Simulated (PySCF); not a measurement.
**doublet CH2O+: levels of theory compared**

We compute a comparison of 6 runs (UHF/STO-3G, UB2PLYP/cc-pVTZ, UBLYP/cc-pVTZ, UM06-2X/cc-pVTZ, UPBE0/cc-pVTZ, USCS-MP2/cc-pVTZ) of doublet CH2O+. 

Program for the calculation: PySCF 2.14.0.

1 further run of the same task is left out (set aside as unsound or not needed).

**Experimental background.**

Formaldehyde is a planar molecule in its electronic ground state, X̃ ¹A₁. The ground-state rotational constants from earlier work, based on microwave frequencies and combination differences, are A″ = 281970.572 ± 0.024 MHz, B″ = 38836.0455 ± 0.0013 MHz and C″ = 34002.2034 ± 0.0012 MHz, as quoted in [1]. A fit to the Doppler-limited ultraviolet 2₀¹4₀³ band of the vapour at 293 K and 50 Pa gives 281970.85 ± 0.27, 38836.53 ± 0.27 and 34002.67 ± 0.16 MHz [1]. The two sets differ by less than 0.5 MHz, though for C″ this is about three times the fit uncertainty; the earlier set is the more precise. All these constants include zero-point motion. Those of the equilibrium structure are higher, by roughly 1 % for A and less for B and C.

The near-ultraviolet absorption leads to the Ã ¹A₂ state, which is pyramidal at equilibrium. Laser absorption at 293 K places the origin of the 2₀¹4₀³ band at 30340.08 cm⁻¹ and that of the 2₀²4₀¹ band at 919120592 ± 48 MHz, where the uncertainty is that of the fit only and the absolute accuracy is about 600 MHz [1]. Both upper levels carry quanta of C=O stretching and out-of-plane bending, so neither origin is a vertical or a 0–0 excitation energy. The upper-state constants A′, B′ and C′ are 246402.8 ± 4.0, 33158.0 ± 1.9 and 30268.8 ± 2.3 MHz for the level 2¹4³, and 259111.6 ± 4.3, 32952.3 ± 3.3 and 29764.4 ± 3.9 MHz for 2²4¹ [1]. Data at the high-wavenumber end were excluded from the 2₀¹4₀³ fit because line positions there were strongly perturbed [1].

Dual-comb spectroscopy of the vapour, at a resolution of 50 GHz, identified individual rovibronic transitions at 873.8, 874.6 and 875.4 THz (each ± 0.1 THz) in the 4₀³ band, and at 884.5 ± 0.2, 885.3 ± 0.2 and 886.2 ± 0.1 THz in the 2₀¹4₀¹ band [2]. These are not band maxima.

Photoionization of the gas, made by pyrolysis of paraformaldehyde, gives an appearance energy of 10.88 ± 0.04 eV for H₂CO⁺, from a linear extrapolation at threshold [3]. The source finds it in excellent agreement with the literature ionization energy [3].

The vibrational frequencies come from molecules in cold solids. In an argon matrix at 11 K, formaldehyde from irradiated methanol ice has its C=O stretch at 1742.1 cm⁻¹ and its CH₂ scissoring mode at 1499.1 cm⁻¹ [5]. Formaldehyde ice at 15 K absorbs near 1727 cm⁻¹ and at 1499 and 1253 cm⁻¹ [4]; the last band is probably the CH₂ rock. Formaldehyde formed from OCS and hydrogen atoms on amorphous water ice at 10 K has bands at 1720 and 1500 cm⁻¹ [6]. The C=O stretch is thus 15 to 22 cm⁻¹ lower in the ices than in argon, presumably through stronger intermolecular interactions, while the scissoring mode hardly moves. For the C=O stretch, the argon value is the closest of these to the free molecule. Harmonic frequencies for both modes lie higher than the observed fundamentals, by roughly 30 cm⁻¹, because of anharmonicity.

Sources

[1] "Spectroscopy of formaldehyde in the 30140-30790cm^-1 range" (2008, arXiv:0804.0207)
[2] "Broadband near-ultraviolet dual comb spectroscopy" (2023, arXiv:2312.07038)
[3] "Experimental Characterization of the Isomer-Selective Generation of the Astrochemically Relevant Hydroxymethylene Radical Cation (HCOH•+/DCOH•+)" (2024, doi:10.1021/acs.jpclett.4c02374)
[4] "H-atom addition and abstraction reactions in mixed CO, H2CO and CH3OH ices: an extended view on complex organic molecule formation" (2016, arXiv:1606.01049)
[5] "VIZSLA -- Versatile Ice Zigzag Sublimation Setup for Laboratory Astrochemistry" (2021, arXiv:2107.00445)
[6] "Successive H-atom addition to solid OCS on compact amorphous solid water" (2021, arXiv:2109.02296)

The runs below aren't set against these values.

### 1 The system as given

The species is CH2O+ (4 atoms), meant as a doublet with charge +1. SMILES of the parent species: `[CH2][O]`. The shape is that of a GFN2-xTB optimisation. That shape belongs to the parent species and isn't relaxed for this state.

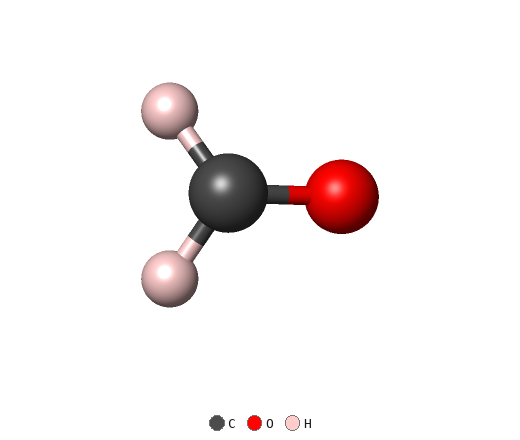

Viewed from a chosen angle; carbon dark grey, oxygen red, hydrogen pink.

### 2 The energy at UHF/STO-3G (run 1)

calc.py

```python
from pyscf import gto, scf

molecule = gto.Mole()
molecule.atom = '''
C        0.053560      -0.032980      -0.216490
O        0.971140       0.673500       0.315200
H       -0.951980       0.417180      -0.270270
H       -0.072720      -1.057700       0.171560
'''
molecule.spin = 1
molecule.max_memory = 1860
molecule.verbose = 4
molecule.basis = 'sto-3g'
molecule.charge = 1
molecule.build()

hf = scf.UHF(molecule)
hf.conv_tol = 1e-10
hf.kernel()
if not hf.converged:
    hf = hf.newton().run(hf.mo_coeff, hf.mo_occ)

etot = hf.e_tot
print(f'total energy: {etot:.8f} hartree')
```

Run with:

```console
OMP_NUM_THREADS=1 python calc.py
```

The log of the run:

```text
PySCF version 2.14.0

[INPUT] num. atoms = 4
[INPUT] num. electrons = 15
[INPUT] charge = 1
[INPUT] spin (= nelec alpha-beta = 2S) = 1
[INPUT] symmetry False subgroup None
[INPUT] Mole.unit = angstrom
[INPUT] Symbol           X                Y                Z      unit          X                Y                Z       unit  Magmom
[INPUT]  1 C      0.053560000000  -0.032980000000  -0.216490000000 AA    0.101213731232  -0.062323167588  -0.409106808707 Bohr   0.0
[INPUT]  2 O      0.971140000000   0.673500000000   0.315200000000 AA    1.835188628610   1.272730544895   0.595641674463 Bohr   0.0
[INPUT]  3 H     -0.951980000000   0.417180000000  -0.270270000000 AA   -1.798981476063   0.788355944646  -0.510736279686 Bohr   0.0
[INPUT]  4 H     -0.072720000000  -1.057700000000   0.171560000000 AA   -0.137420883778  -1.998763321952   0.324201413930 Bohr   0.0

nuclear repulsion = 30.1668439925572
number of shells = 8
number of NR pGTOs = 36
number of NR cGTOs = 12
basis = sto-3g
ecp = {}

[... 93 lines left out ...]
converged SCF energy = -112.068947617106  <S^2> = 1.1074982  2S+1 = 2.3302345
total energy: -112.06894762 hartree
```

Wall time 0.52 s (1 thread of Arm Neoverse V2, shared host); peak memory 0.099 GiB.

### 3 The energy at UB2PLYP/cc-pVTZ (run 2)

geometry.xyz

```xyz
4

C      0.053560    -0.032980    -0.216490
O      0.971140     0.673500     0.315200
H     -0.951980     0.417180    -0.270270
H     -0.072720    -1.057700     0.171560
```

job.py

```python
from pyscf import gto, dft, mp

mol = gto.M(
    atom='geometry.xyz',
    basis='cc-pvtz',
    max_memory=1860,
    verbose=3,
    charge=1,
    spin=1,
)

mf = dft.UKS(mol)
mf.xc = '0.53*HF + 0.47*B88, 0.73*LYP'
mf.grids.level = 5
mf.conv_tol = 1e-10
mf.kernel()
if not mf.converged:
    mf = mf.newton().run(mf.mo_coeff, mf.mo_occ)

pt = mp.MP2(mf, frozen=2).run()
etot = mf.e_tot + 0.27 * pt.e_corr
print('PT2 part  %.8f' % (0.27 * pt.e_corr))
print('Final energy', etot)
```

Run with:

```console
OMP_NUM_THREADS=1 python job.py
```

The log of the run:

```text
WARN: HOMO -0.319245330088897 >= LUMO -0.319245330088895

converged SCF energy = -113.918587330099  <S^2> = 0.78230082  2S+1 = 2.0320441
E(UMP2) = -114.344672257989  E_corr = -0.426084927889371
E(SCS-UMP2) = -114.340615569856  E_corr = -0.422028239756529
PT2 part  -0.11504293
Final energy -114.0336302606293
```

Wall time 20 s (1 thread of Arm Neoverse V2, shared host); peak memory 0.42 GiB.

Runs 3 to 5 aren't shown in full; the table further down has their settings and results.

### 4 A single-point energy at USCS-MP2/cc-pVTZ (run 6)

calc.py

```python
from pyscf import gto, scf, mp

mol = gto.M(
    atom='C 0.053560 -0.032980 -0.216490; O 0.971140 0.673500 0.315200; H -0.951980 0.417180 -0.270270; H -0.072720 -1.057700 0.171560',
    charge=1,
    spin=1,
    max_memory=1860,
    verbose=4,
    basis='cc-pvtz',
)

hf = scf.UHF(mol)
hf.conv_tol = 1e-10
hf.kernel()
if not hf.converged:
    hf = hf.newton().run(hf.mo_coeff, hf.mo_occ)

pt = mp.MP2(hf, frozen=2).run()
etot = hf.e_tot + 1.2 * pt.e_corr_os + pt.e_corr_ss / 3
print('E(%s) = %.9f' % ('SCS-MP2', etot))
```

Run with:

```console
OMP_NUM_THREADS=1 python calc.py
```

The log of the run:

```text
PySCF version 2.14.0

[INPUT] num. atoms = 4
[INPUT] num. electrons = 15
[INPUT] charge = 1
[INPUT] spin (= nelec alpha-beta = 2S) = 1
[INPUT] symmetry False subgroup None
[INPUT] Mole.unit = angstrom
[INPUT] Symbol           X                Y                Z      unit          X                Y                Z       unit  Magmom
[INPUT]  1 C      0.053560000000  -0.032980000000  -0.216490000000 AA    0.101213731232  -0.062323167588  -0.409106808707 Bohr   0.0
[INPUT]  2 O      0.971140000000   0.673500000000   0.315200000000 AA    1.835188628610   1.272730544895   0.595641674463 Bohr   0.0
[INPUT]  3 H     -0.951980000000   0.417180000000  -0.270270000000 AA   -1.798981476063   0.788355944646  -0.510736279686 Bohr   0.0
[INPUT]  4 H     -0.072720000000  -1.057700000000   0.171560000000 AA   -0.137420883778  -1.998763321952   0.324201413930 Bohr   0.0

nuclear repulsion = 30.1668439925572
number of shells = 30
number of NR pGTOs = 116
number of NR cGTOs = 88
basis = cc-pvtz
ecp = {}

[... 93 lines left out ...]
converged SCF energy = -113.529952002951  <S^2> = 0.84452944  2S+1 = 2.0923952
[... 1 line left out ...]
******** <class 'pyscf.mp.ump2.UMP2'> ********
nocc = (np.int64(6), np.int64(5)), nmo = (86, 86)
frozen orbitals 2
E(UMP2) = -113.861240940261  E_corr = -0.331288937309786
E(SCS-UMP2) = -113.860127283793  E_corr = -0.330175280841635
E_corr(same-spin) = -0.0777362814578162
E_corr(oppo-spin) = -0.253552655851969
E(SCS-MP2) = -113.860127284
```

Wall time 2.7 s (1 thread of Arm Neoverse V2, shared host); peak memory 0.19 GiB.

### 5 Overview of the runs

```tsv
run	level	frozen core orbitals	integration grid	energy (Eh)	HOMO energy (eV)	LUMO energy (eV)	⟨S²⟩	wall time
1	UHF/STO-3G	–	–	-112.068948	-23.13	-5.39	1.107	0.52 s
2	UB2PLYP/cc-pVTZ	2	5	-114.033630	-21.13	-11.09	0.782	20 s
3	UBLYP/cc-pVTZ	–	5	-114.104360	-17.33	-15.17	0.758	15 s
4	UM06-2X/cc-pVTZ	–	5	-114.060720	-20.88	-12.32	0.778	42 s
5	UPBE0/cc-pVTZ	–	5	-113.987412	-19.32	-13.52	0.767	17 s
6	USCS-MP2/cc-pVTZ	2	–	-113.860127	-23.89	-6.97	0.845	2.7 s
```

### 6 Summary of results

| quantity | value |
| --- | --- |
| run 6: total energy | -113.86013 Eh |
| run 6: HOMO energy (Hartree–Fock orbitals) (highest over α and β) | -23.89 eV |
| run 6: LUMO energy (Hartree–Fock orbitals) (lowest over α and β) | -6.97 eV |
| run 6: correlation energy (2 core orbitals frozen) | -330.2 mEh |
| run 6: ⟨S²⟩ of the reference determinant | 0.845 |

Totals of different functionals can't be ranked against each other. In run 1 the basis is minimal, so the values are rough. Spin contamination of the reference: run 1 ⟨S²⟩ = 1.11. All runs together took 97 s, the longest 42 s.
